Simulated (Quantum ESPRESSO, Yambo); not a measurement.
# Excitons of CaF2 (Fluorite) on ever denser meshes, part 4 of 5

Wanted: excitons and ε₂ of CaF2 (Fluorite), with cost.

Quantum ESPRESSO 7.5 and Yambo 5.3.0; PBE and many-body steps on it, plane waves. Known limits of the many-body steps: not at the basis limit; coarse k mesh; bindings not settled in the k mesh.

So far. Step 16 (Triplet (no exchange term)): The lowest triplet lies at 9.142 eV; without spin-orbit coupling triplets are dark, so no spectrum is read. Step 17 (Empty states on the mesh, 10×10×10 mesh, 21 bands): On this mesh the gap is 7.332 eV.

**19. k mesh (10×10×10)**

This step: Bethe-Salpeter equation on PBE with a scissors shift, plane waves, norm-conserving pseudopotentials.

Input file bse12.in:

```
optics
bss
bse
em1s
dipoles
rim_cut
RandQpts= 1000000
RandGvec= 1 RL
Chimod= "HARTREE"
BSKmod= "SEX"
BSEmod= "resonant"
BSSmod= "d"
BSENGexx= 20 Ry
BSENGBlk= 4 Ry
% BSEQptR
 1 | 1 |
%
% BSEBands
 10 | 13 |
%
% BEnRange
 0 | 13 | eV
%
% BDmRange
 0.1 | 0.1 | eV
%
BEnSteps= 131
% BLongDir
 1 | 0 | 0 |
%
% BndsRnXs
 2 | 21 |
%
NGsBlkXs= 4 Ry
% LongDrXs
 1 | 1 | 1 |
%
% KfnQP_E
 2.966 | 1.0 | 1.0 |
%
WRbsWF
FFTGvecs= 32 Ry
```

Run with:

```bash
> OMP_NUM_THREADS=1 mpirun -n 8 yambo -F bse12.in -J bse12 -C bse12 > bse12.log
```

The program printed:

```text
 Yambo, version 5.3.0

 [02] CORE Variables Setup
 =========================

  [... cell, symmetries and grids as in the set-up ...]

  [02.05] Energies & Occupations
  ==============================

  [X] === General ===
  [X] Electronic Temperature                        :  0.000000  0.000000 [eV K]
  [X] Bosonic    Temperature                        :  0.000000  0.000000 [eV K]
  [X] Finite Temperature mode                       : no
  [X] El. density                                   :  0.58914E+24 [cm-3]
[...]
==========================================================

   [BSE] Exchange components :   459
   [BSE] Correlation components :    51   331

    [08.01.05.01] Screened interaction header I/O
    =============================================

    [08.01.05.02] Main kernel loop
    ==============================

    [08.01.05.03] Wave-Function Phases
    ==================================

    [BSE] WF phases found       :  47.12988 [o/o]

   [08.01.06] BSE solver(s) @q1
   ============================

   [SLK-Digonalization]  Pools        :  2
   [SLK-Digonalization]  BLACS grid   :  2  2

   [08.01.07] Diago Solver @q1
   ===========================

 [11] Game Over & Game summary
```

Hardware: 8 MPI ranks of Arm Neoverse V2, shared host.

Numbers from this step:

* transitions in the window: 3000
* direct gap of the transition levels: 10.55 eV
* lowest state: 9.260 eV
* first strong exciton (over a fiftieth of the strongest listed): 9.388 eV
* binding of the lowest state below the direct gap: 1.291 eV
* Coulomb term of one mesh cell: 0.5961 eV

The lowest state lies at 9.260 eV, 1.291 eV under the direct gap.

The ε₂ has structure finer than the step of the table below, so its rows give means over 0.5 eV, whole bins alone (the curve runs from 0 to 13 eV). Peaks (eV: height): BSE 9.40: 2.55, 10.50: 0.463; no electron-hole interaction 10.90: 0.494, 11.50: 0.711, 12.20: 0.762, 12.80: 0.705.

Field along x; broadening 0.1 eV; transition window only. Limits: finite bands, cutoff and mesh. Table of ε₂ by photon energy; means over each step:

```
photon energy (eV)      BSE  no electron-hole interaction
               0.5   5.0e-4                        3.4e-4
               1.0   5.5e-4                        3.7e-4
               1.5   6.2e-4                        4.1e-4
               2.0   7.0e-4                        4.5e-4
               2.5   8.0e-4                        5.0e-4
               3.0   9.2e-4                        5.6e-4
               3.5  0.00108                        6.3e-4
               4.0  0.00127                        7.1e-4
               4.5  0.00152                        8.2e-4
               5.0  0.00186                        9.4e-4
               5.5  0.00233                       0.00110
               6.0  0.00301                       0.00129
               6.5  0.00405                       0.00155
               7.0  0.00577                       0.00190
               7.5  0.00896                       0.00238
               8.0   0.0161                       0.00308
               8.5   0.0390                       0.00416
               9.0    0.285                       0.00598
               9.5     1.14                       0.00955
              10.0    0.192                        0.0192
              10.5    0.301                        0.0949
              11.0    0.266                         0.353
              11.5    0.268                         0.571
              12.0    0.152                         0.629
              12.5   0.0571                         0.605
```

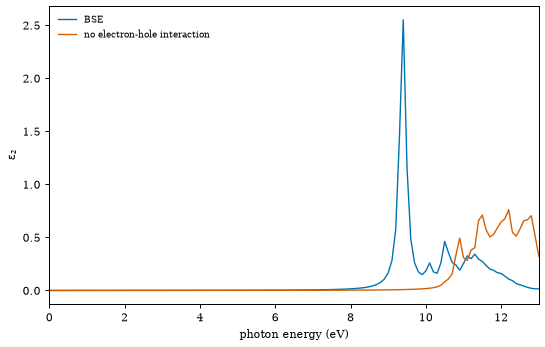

ε₂ against photon energy.

The window of bands is narrower than in the first exciton run, so this row is not like for like with it.

The program warns that the window of bands cuts a degenerate level, which breaks the symmetry of states and spectrum.

**20. Triplet (no exchange term)**

bse13.in, as its differences from bse12.in of step 19:

```diff
@@ -12,3 +12,3 @@
 BSSmod= "d"
-BSENGexx= 20 Ry
+BSENGexx= 1 RL
 BSENGBlk= 4 Ry
```

Run with:

```bash
> OMP_NUM_THREADS=1 mpirun -n 8 yambo -F bse13.in -J bse13,bse12_W -C bse13 > bse13.log
```

The program printed:

```text
 Yambo, version 5.3.0

 [02] CORE Variables Setup
 =========================

  [... cell, symmetries and grids as in the set-up ...]

  [02.05] Energies & Occupations
  ==============================

  [X] === General ===
  [X] Electronic Temperature                        :  0.000000  0.000000 [eV K]
  [X] Bosonic    Temperature                        :  0.000000  0.000000 [eV K]
  [X] Finite Temperature mode                       : no
  [X] El. density                                   :  0.58914E+24 [cm-3]
[...]
=========================================

  [WARNING] [r,Vnl^pseudo] included in position and velocity dipoles.

  [WARNING] In case H contains other non local terms, these are neglected

 [07] Static Dielectric Matrix
 =============================

    [08.01.05.02] Main kernel loop
    ==============================

    [08.01.05.03] Wave-Function Phases
    ==================================

    [BSE] WF phases found       :  47.12988 [o/o]

   [08.01.06] BSE solver(s) @q1
   ============================

   [SLK-Digonalization]  Pools        :  2
   [SLK-Digonalization]  BLACS grid   :  2  2

   [08.01.07] Diago Solver @q1
   ===========================

 [11] Game Over & Game summary
```

Hardware: 8 MPI ranks.

The lowest triplet lies at 9.168 eV; without spin-orbit coupling triplets are dark, so no spectrum is read.

The program warns that the window of bands cuts a degenerate level, which breaks the symmetry of states and spectrum.

**21. Empty states on the mesh, 12×12×12 mesh, 21 bands**

This step: Quantum ESPRESSO 7.5; DFT, PBE, plane waves, norm-conserving pseudopotentials.

Input file pw.in:

```
&control
  calculation = 'nscf'
  prefix = 'x'
  outdir = 'o'
  pseudo_dir = 'pseudo'
/
&system
  ibrav = 0
  nat = 3
  ntyp = 2
  ecutwfc = 72.0
  nbnd = 21
  force_symmorphic = .true.
/
&electrons
  conv_thr = 1e-9
  electron_maxstep = 80
  diago_full_acc = .true.
  diago_thr_init = 5e-6
/
ATOMIC_SPECIES
  Ca 40.078 Ca.upf
  F 18.998 F.upf
CELL_PARAMETERS angstrom
  0.0000000000 2.7310000000 2.7310000000
  2.7310000000 0.0000000000 2.7310000000
  2.7310000000 2.7310000000 -0.0000000000
ATOMIC_POSITIONS crystal
  Ca 0.0000000000 0.0000000000 0.0000000000
  F 0.2500000000 0.2500000000 0.2500000000
  F 0.7500000000 0.7500000000 0.7500000000
K_POINTS automatic
  12 12 12 0 0 0
```

Run with:

```bash
> OMP_NUM_THREADS=1 mpirun -n 8 pw.x -nk 4 -in pw.in > pw.out
```

The program printed:

```text
[banner, memory and clock lines left out]
Program PWSCF v.7.5 starts

     Atomic positions and unit cell read from directory:
     o/x.save/

     Message from routine setup:
     using ibrav=0 with symmetry is DISCOURAGED, use correct ibrav instead

     bravais-lattice index     =            0
     lattice parameter (alat)  =       7.2985  a.u.
     unit-cell volume          =     274.9107 (a.u.)^3
     number of atoms/cell      =            3
     number of atomic types    =            2
     number of electrons       =        24.00
[...]
-32.6333 -16.4793 -15.7061 -13.5692 -13.5692 -13.5347   1.3363   1.3363
     1.3624   3.0590   3.1106   3.1106  10.9114  12.6004  12.6004  14.5563
    14.6089  14.6089  20.0349  20.5311  20.5311

          k = 0.1179 0.1179-0.1179 (  2806 PWs)   bands (ev):

   -32.6273 -16.5253 -15.7617 -13.5768 -13.5768 -13.4458   1.4256   1.4256
     1.5191   2.8469   3.0208   3.0208  11.3978  12.6401  12.6401  14.3921
    14.5600  14.5600  19.2560  20.9584  20.9584

          k = 0.1768 0.1768-0.1768 (  2842 PWs)   bands (ev):

     [... further k-points ...]

     highest occupied, lowest unoccupied level (ev):     3.3957   10.7279

     XML data file, pseudopotentials, collected wavefunctions
```

Wall time 4.1 s (8 MPI ranks); peak memory 0.36 GiB; 32 s of CPU time.

Numbers from this step:

| Quantity | Value |
| --- | --- |
| gap | 7.332 eV |
| k of the valence top | 0, -0.5, -0.5 |
| k of the conduction bottom | 0, 0, 0 |
| least direct gap | 7.585 eV |
| k points computed | 72 |
| lowest point of the top converged band, above the valence top | 15.73 eV |

On this mesh the gap is 7.332 eV.

**22. Conversion and set-up**

This step: Yambo 5.3.0; conversion and set-up on PBE, plane waves, norm-conserving pseudopotentials.

Run with:

```bash
> (cd o/x.save; p2y > p2y.log; mv SAVE ../..); yambo > setup.log
```

The program printed:

```text
 Yambo, version 5.3.0

 [02] CORE Variables Setup
 =========================

  [02.01] Unit cells
  ==================

  Cell kind             :  FCC
  Atoms in the cell     :  Ca  F
  number of Ca atoms    :  1
  number of F  atoms    :  2

  List of atomic masses
  Mass of Ca    :  40.07800
  Mass of F     :  18.99800

  List of atomic coordinates    : [cc]
  Ca1       :  0.000000  0.000000  0.000000  order 1
  F1       :  2.580421  2.580421  2.580421  order 2
  F2       :  7.741263  7.741263  7.741263  order 3

  Alat factors          :  5.160842  5.160842  5.160842 [a.u.]
[...]
Q [ 2]         [rlu]: -0.12017E-17 -0.12017E-17  0.83333E-01
 Q [ 3]         [rlu]:  0.65164E-17  0.65164E-17  0.16667
[...]
Q [ 8]         [rlu]: -0.51278E-17  0.83333E-01  0.83333E-01
 Q [ 9]         [rlu]: -0.12601E-16  0.83333E-01  0.16667
 Q [10]         [rlu]:  0.65164E-17  0.83333E-01  0.25000
     [... 38 further rows ...]
 Q [49]         [rlu]:  0.083333  0.250000  0.333333
 Q [50]         [rlu]:  0.083333  0.250000  0.416667

 Remaining 22 points informations can be written running with -fatlog

  [03.01] X indexes
  =================

   [03.01.01] Sigma indexes
   ========================

 [06] Game Over & Game summary
```

**23. k mesh (12×12×12)**

This step: Bethe-Salpeter equation on PBE with a scissors shift, plane waves, norm-conserving pseudopotentials.

bse15.in, as its differences from bse13.in of step 20:

```diff
@@ -12,3 +12,3 @@
 BSSmod= "d"
-BSENGexx= 1 RL
+BSENGexx= 20 Ry
 BSENGBlk= 4 Ry
```

Run with:

```bash
> OMP_NUM_THREADS=1 mpirun -n 8 yambo -F bse15.in -J bse15 -C bse15 > bse15.log
```

The program printed:

```text
 Yambo, version 5.3.0

 [02] CORE Variables Setup
 =========================

  [... cell, symmetries and grids as in the set-up ...]

  [02.05] Energies & Occupations
  ==============================

  [X] === General ===
  [X] Electronic Temperature                        :  0.000000  0.000000 [eV K]
  [X] Bosonic    Temperature                        :  0.000000  0.000000 [eV K]
  [X] Finite Temperature mode                       : no
  [X] El. density                                   :  0.58914E+24 [cm-3]
[...]
==========================================================

   [BSE] Exchange components :   459
   [BSE] Correlation components :    51   331

    [08.01.05.01] Screened interaction header I/O
    =============================================

    [08.01.05.02] Main kernel loop
    ==============================

    [08.01.05.03] Wave-Function Phases
    ==================================

    [BSE] WF phases found       :  52.77054 [o/o]

   [08.01.06] BSE solver(s) @q1
   ============================

   [SLK-Digonalization]  Pools        :  2
   [SLK-Digonalization]  BLACS grid   :  2  2

   [08.01.07] Diago Solver @q1
   ===========================

 [11] Game Over & Game summary
```

This step gave:

```
transitions in the window                                      : 5184
direct gap of the transition levels                            : 10.55 eV
lowest state                                                   : 9.245 eV
first strong exciton (over a fiftieth of the strongest listed) : 9.374 eV
binding of the lowest state below the direct gap               : 1.306 eV
Coulomb term of one mesh cell                                  : 0.4967 eV
```

The lowest state lies at 9.245 eV, 1.306 eV under the direct gap.

The ε₂ has structure finer than the step of the table below, so its rows give means over 0.5 eV, whole bins alone (the curve runs from 0 to 13 eV). Peaks (eV: height): BSE 9.40: 2.45; no electron-hole interaction 11.20: 0.574, 11.80: 0.738, 12.50: 0.685.

Field along x; broadening 0.1 eV; transition window only. Limits: finite bands, cutoff and mesh. Table of ε₂ by photon energy; means over each step:

```
photon energy (eV)      BSE  no electron-hole interaction
               0.5   5.0e-4                        3.4e-4
               1.0   5.6e-4                        3.8e-4
               1.5   6.3e-4                        4.1e-4
               2.0   7.1e-4                        4.6e-4
               2.5   8.1e-4                        5.1e-4
               3.0   9.4e-4                        5.7e-4
               3.5  0.00109                        6.4e-4
               4.0  0.00129                        7.2e-4
               4.5  0.00155                        8.2e-4
               5.0  0.00189                        9.5e-4
               5.5  0.00237                       0.00110
               6.0  0.00306                       0.00130
               6.5  0.00413                       0.00156
               7.0  0.00589                       0.00191
               7.5  0.00917                       0.00240
               8.0   0.0166                       0.00310
               8.5   0.0407                       0.00419
               9.0    0.320                       0.00602
               9.5     1.12                       0.00961
              10.0    0.185                        0.0194
              10.5    0.288                         0.107
              11.0    0.299                         0.370
              11.5    0.253                         0.527
              12.0    0.145                         0.621
              12.5   0.0641                         0.633
```

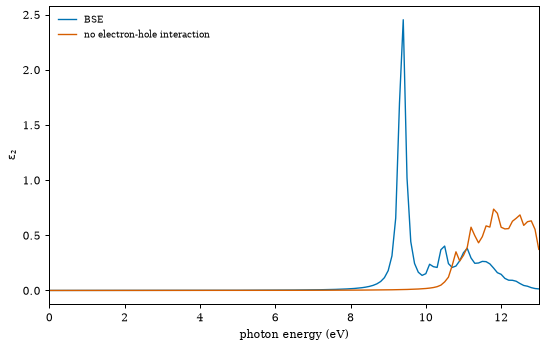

ε₂, plotted against photon energy.

The window of bands is narrower than in the first exciton run, so this row is not like for like with it.

The program warns that the window of bands cuts a degenerate level, which breaks the symmetry of states and spectrum.

**24. Triplet (no exchange term)**

bse16.in, as its differences from bse15.in of step 23:

```diff
@@ -12,3 +12,3 @@
 BSSmod= "d"
-BSENGexx= 20 Ry
+BSENGexx= 1 RL
 BSENGBlk= 4 Ry
```

Run with:

```bash
> OMP_NUM_THREADS=1 mpirun -n 8 yambo -F bse16.in -J bse16,bse15_W -C bse16 > bse16.log
```

The program printed:

```text
 Yambo, version 5.3.0

 [02] CORE Variables Setup
 =========================

  [... cell, symmetries and grids as in the set-up ...]

  [02.05] Energies & Occupations
  ==============================

  [X] === General ===
  [X] Electronic Temperature                        :  0.000000  0.000000 [eV K]
  [X] Bosonic    Temperature                        :  0.000000  0.000000 [eV K]
  [X] Finite Temperature mode                       : no
  [X] El. density                                   :  0.58914E+24 [cm-3]
[...]
=========================================

  [WARNING] [r,Vnl^pseudo] included in position and velocity dipoles.

  [WARNING] In case H contains other non local terms, these are neglected

 [07] Static Dielectric Matrix
 =============================

    [08.01.05.02] Main kernel loop
    ==============================

    [08.01.05.03] Wave-Function Phases
    ==================================

    [BSE] WF phases found       :  52.77054 [o/o]

   [08.01.06] BSE solver(s) @q1
   ============================

   [SLK-Digonalization]  Pools        :  2
   [SLK-Digonalization]  BLACS grid   :  2  2

   [08.01.07] Diago Solver @q1
   ===========================

 [11] Game Over & Game summary
```

Hardware: 8 MPI ranks.

The lowest triplet lies at 9.151 eV; without spin-orbit coupling triplets are dark, so no spectrum is read.

The program warns that the window of bands cuts a degenerate level, which breaks the symmetry of states and spectrum.

[end of part 4 of 5]

[Paths, hosts, dates, memory and timing lines, banners, echoed tables and standing remarks are left out of the program output.]

[Logs are printed without paths, hosts, clocks, repeated set-up lines and the standing remarks that a program may print on its own settings, such as how far it seeks lower states.]

[Runs of the session that timed out or met a known fault of the program may be left out.]

[Hosts, paths, dates, database ids (printed as entryN), source tags and the programs' standing remarks are cut or masked in the printed files.]
